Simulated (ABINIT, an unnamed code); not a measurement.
# Quasiparticle gap of WO3 (Pm-3m) in ABINIT, part 3 of 3

How does a plane-wave GW calculation on WO3 (Pm-3m) run from the first input to the gap?

ABINIT 10.8.3; LDA and many-body steps on it, plane waves. Known limits of the many-body steps: not at the basis limit; no spin-orbit coupling; coarse k mesh.

So far. Step 4 (Empty states on the mesh, 4×4×4 mesh, 113 bands): On this mesh the gap is 0.538 eV. Step 5 (Screening, 4×4×4 mesh, 105 bands, screening to 176.9 eV): Local fields lower ε∞ by 4 %. On a Γ-centred mesh this coarse the value itself is usually too large, while a short band sum pulls it down.

### Step 6. Self-energy, 4×4×4 mesh, 105 bands, screening to 176.9 eV

The self-energy is evaluated for the states that the input lists, and the levels follow from it, in one-shot runs by the linearised quasiparticle equation.

This step: G0W0 on LDA, plane waves, norm-conserving pseudopotentials.

run.abi

```
acell 3*1.0 Angstrom
rprim 
  3.806204750000 0.000000000000 0.000000000000
  0.000000000000 3.806204750000 0.000000000000
  0.000000000000 0.000000000000 3.806204750000
ntypat 2
znucl 74 8
natom 4
typat 1 2 2 2
xred 
  0.000000000000 0.000000000000 0.000000000000
  0.000000000000 0.000000000000 0.500000000000
  0.000000000000 0.500000000000 0.000000000000
  0.500000000000 0.000000000000 0.000000000000
pp_dirpath "pseudos"
pseudos "W.upf, O.upf"
ecut 36
ngkpt 4 4 4
nshiftk 1
shiftk 0 0 0
kptopt 1
chksymbreak 0
istwfk *1
occopt 1
irdwfk 1
optdriver 4
nband 105
gwcalctyp 0
ecutsigx 36
symsigma 1
nkptgw 2
kptgw 
  0.5000000000 0.5000000000 0.5000000000
  0.0000000000 0.0000000000 0.0000000000
bdgw 
  14 19
  14 19
ecuteps 6.5
irdscr 1
ppmodel 1
indata_prefix "in"
outdata_prefix "out"
tmpdata_prefix "tmp"
```

Launch:

```bash
OMP_NUM_THREADS=1 mpirun -n 4 abinit run.abi > log
```

Numbers of over 12 decimals in the logs are rounded to 6 here.

Output:

```text
.Version 10.8.3 of ABINIT. v10.8.2 released Aug 2026.

 Symmetries : space group Pm -3 m (#221); Bravais cP (primitive cubic)
[... echo of the input left out ...]
== DATASET  1 ==================================================================
-   mpi_nproc: 4, omp_nthreads: 1 (-1 if OMP is not activated)

--- !DatasetInfo
iteration_state: {dtset: 1, }
dimensions: {natom: 4, nkpt: 10, mband: 105, nsppol: 1, nspinor: 1, nspden: 1, mpw: 3887, }
cutoff_energies: {ecut:  36.0, pawecutdg:  -1.0, }
electrons: {nelect:   3.20000000E+01, charge:   0.00000000E+00, occopt:   1.00000000E+00, tsmear:   1.00000000E-02, }

 SIGMA: Calculation of the GW corrections

 Based on a program developped by R.W. Godby, V. Olevano, G. Onida, and L. Reining.
 Incorporated in ABINIT by V. Olevano, G.-M. Rignanese, and M. Torrent.
.Using double precision arithmetic ; gwpc =  8

[... cell and pseudopotentials left out ...]
--------------------------------------------------------------------------------

 ==== K-mesh for the wavefunctions ====
 Number of points in the irreducible wedge :    10
[... list of points left out ...]
 Together with 48 symmetry operations and time-reversal symmetry
 yields    64 points in the full Brillouin Zone.

 ==== Q-mesh for screening function ====
 Number of points in the irreducible wedge :    10
[... list of points left out ...]
 Together with 48 symmetry operations and time-reversal symmetry
 yields    64 points in the full Brillouin Zone.

 vcoul_init : cutoff-mode = AUXILIARY_FUNCTION
 q-points for optical limit:   1
     1)      0.000010    0.000020    0.000030
 setmesh: FFT mesh size selected  =    40x   40x   40
          total number of points  =        64000

 Number of electrons calculated from density =   32.0000; Expected =   32.0000
 average of density, n =  0.085996
 r_s =    1.4054
 omega_plasma =   28.2875 [eV]

 === KS Band Gaps ===
  >>>> For spin  1
   Minimum direct gap =   1.6020 [eV], located at k-point      :   0.0000  0.0000  0.0000
   Fundamental gap    =   0.5376 [eV], Top of valence bands at :   0.5000  0.5000  0.5000
                                       Bottom of conduction at :   0.0000  0.0000  0.0000
 SIGMA fundamental parameters:
 PLASMON POLE MODEL  1
 number of plane-waves for SigmaX                 3887
 number of plane-waves for SigmaC and W            305
 number of plane-waves for wavefunctions          3887
 number of bands                                   105
 number of independent spin polarizations            1
 number of spinorial components                      1
 number of k-points in IBZ                          10
 number of q-points in IBZ                          10
 number of symmetry operations                      48
 number of k-points in BZ                           64
 number of q-points in BZ                           64
 number of frequencies for dSigma/dE                 9
 frequency step for dSigma/dE [eV]                0.25
 number of omega for Sigma on real axis              0
 max omega for Sigma on real axis  [eV]           0.00
 zcut for avoiding poles [eV]                     0.10

 EPSILON^-1 parameters (SCR file):
 dimension of the eps^-1 matrix on file            305
 dimension of the eps^-1 matrix used               305
 number of plane-waves for wavefunctions          3887
 number of bands                                   105
 number of q-points in IBZ                          10
 number of frequencies                               2
 number of real frequencies                          1
 number of imag frequencies                          1

 matrix elements of self-energy operator (all in [eV])

 Perturbative Calculation

--- !SelfEnergy_ee
iteration_state: {dtset: 1, }
kpoint     : [   0.500,    0.500,    0.500, ]
spin       : 1
KS_gap     :    5.462
QP_gap     :    6.597
Delta_QP_KS:    1.135
data: !SigmaeeData |
     Band     E0 <VxcDFT>   SigX SigC(E0)      Z dSigC/dE  Sig(E)    E-E0       E
       14   3.469 -20.303 -25.341   5.220   0.742  -0.347 -20.168   0.135   3.604
       15   3.469 -20.303 -25.341   5.220   0.742  -0.347 -20.168   0.135   3.604
       16   3.469 -20.303 -25.341   5.220   0.742  -0.347 -20.168   0.135   3.604
       17   8.931 -19.316 -12.406  -5.213   0.749  -0.335 -18.046   1.270  10.201
       18   8.931 -19.316 -12.406  -5.213   0.749  -0.335 -18.046   1.270  10.201
       19   8.931 -19.316 -12.406  -5.213   0.749  -0.335 -18.046   1.270  10.201

--- !SelfEnergy_ee
iteration_state: {dtset: 1, }
kpoint     : [   0.000,    0.000,    0.000, ]
spin       : 1
KS_gap     :    1.602
QP_gap     :    2.589
Delta_QP_KS:    0.987
data: !SigmaeeData |
     Band     E0 <VxcDFT>   SigX SigC(E0)      Z dSigC/dE  Sig(E)    E-E0       E
       14   2.405 -20.293 -25.248   5.009   0.752  -0.329 -20.253   0.041   2.445
       15   2.405 -20.293 -25.248   5.009   0.752  -0.329 -20.253   0.041   2.445
       16   2.405 -20.293 -25.248   5.009   0.752  -0.329 -20.253   0.041   2.445
       17   4.007 -16.564 -11.423  -3.860   0.803  -0.245 -15.536   1.028   5.035
       18   4.007 -16.564 -11.423  -3.860   0.803  -0.245 -15.536   1.028   5.035
       19   4.007 -16.564 -11.423  -3.860   0.803  -0.245 -15.536   1.028   5.035

== END DATASET(S) ==============================================================
================================================================================

 -outvars: echo values of variables after computation  --------
           etotal      0.0000000000E+00
            nband         105
             nkpt          10
          spgroup         221
 [... the other variables as echoed above ...]

 Calculation completed.
```

Numbers from this step:

```yaml
g0w0_gap_on_the_points_computed: 1.431 eV
starting_gap_on_the_mesh: 0.5376 eV
k_of_the_valence_top: 0.5, 0.5, 0.5
k_of_the_conduction_bottom: 0, 0, 0
z_at_the_valence_top: 0.742
z_at_the_conduction_bottom: 0.803
least_direct_g0w0_gap_on_the_computed_points: 2.590 eV
```

The gap on the mesh goes from 0.54 eV to 1.43 eV, a correction of +0.89 eV.

Limits: finite bands, cutoff and mesh; no spin-orbit coupling; coarse k mesh. v1 is the top filled band, c1 the lowest empty one. Levels before and after the correction, in eV, zero at the valence-band top of each column:

|  | conduction bottom | valence top |
| --- | --- | --- |
| Kohn-Sham | 0.54 | 0.00 |
| G0W0 | 1.43 | 0.00 |

|  | level | energy (eV) |
| --- | --- | --- |
| Kohn-Sham | (0.5 0.5 0.5) v3-v1 | 0.000 |
| Kohn-Sham | (0.5 0.5 0.5) c1-c3 | 5.462 |
| Kohn-Sham | Γ v3-v1 | -1.064 |
| Kohn-Sham | Γ c1-c3 | 0.538 |
| G0W0 | (0.5 0.5 0.5) v3-v1 | 0.000 |
| G0W0 | (0.5 0.5 0.5) c1-c3 | 6.597 |
| G0W0 | Γ v3-v1 | -1.159 |
| G0W0 | Γ c1-c3 | 1.431 |

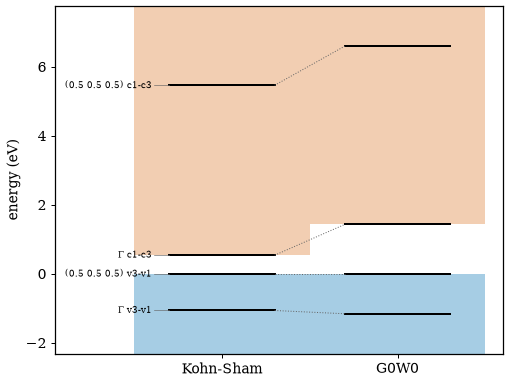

Levels before and after the correction. Shaded: valence and conduction bands.

### Step 8. Outcome

| Quantity | Value |
| --- | --- |
| LDA gap | 0.54 eV, indirect |
| G0W0 gap on the mesh | 1.43 eV |
| GW settings | 4×4×4 mesh, 105 bands, screening to 176.9 eV, Godby-Needs plasmon pole |
| known limits | not at the basis limit; no spin-orbit coupling; coarse k mesh |

What this shows: G0W0 moves the gap on the mesh from 0.54 eV to 1.43 eV (+0.89 eV), with Z of 0.74 and 0.80 at the edges. Local fields lower the RPA ε∞ on this mesh from 17.27 to 16.53; a Γ-centred mesh this coarse tends to raise both, most where the direct gap is narrow, while a short band sum lowers them. Only 2 of the mesh's irreducible points were corrected, so a valley elsewhere could overtake. The dearest step here is «empty states on the mesh». Bands and cutoff are finite, so the gap is not at the basis limit. The miss can reach some tenths of an eV and take either sign; the mesh is an error of its own. In the G0W0 run levels were corrected at 2 k points alone, so a gap called «on the mesh» is the least over those, and an edge elsewhere would be missed. The 4×4×4 mesh is coarse for this cell, which bears on the long-range parts of exchange and screening. The many-body steps are scalar-relativistic: spin-orbit coupling is not in them.

[Paths, hosts, dates, memory and timing lines, banners, echoed tables and standing remarks are left out of the program output.]

[Logs are printed without paths, hosts, clocks, repeated set-up lines and the standing remarks that a program may print on its own settings, such as how far it seeks lower states.]

[Runs of the session that timed out or met a known fault of the program may be left out.]

[Hosts, paths, dates, database ids (printed as entryN), source tags and the programs' standing remarks are cut or masked in the printed files.]

[G0W0 gaps are taken among the corrected bands and points alone; a level outside them can change the order at an edge.]

[Where the unnamed code stands beside ABINIT at settings called matched, ABINIT's density can come from a denser mesh and the files from another edition; pairs whose starting gaps differed by over 0.03 eV were left out, so agreement reads better than it is.]
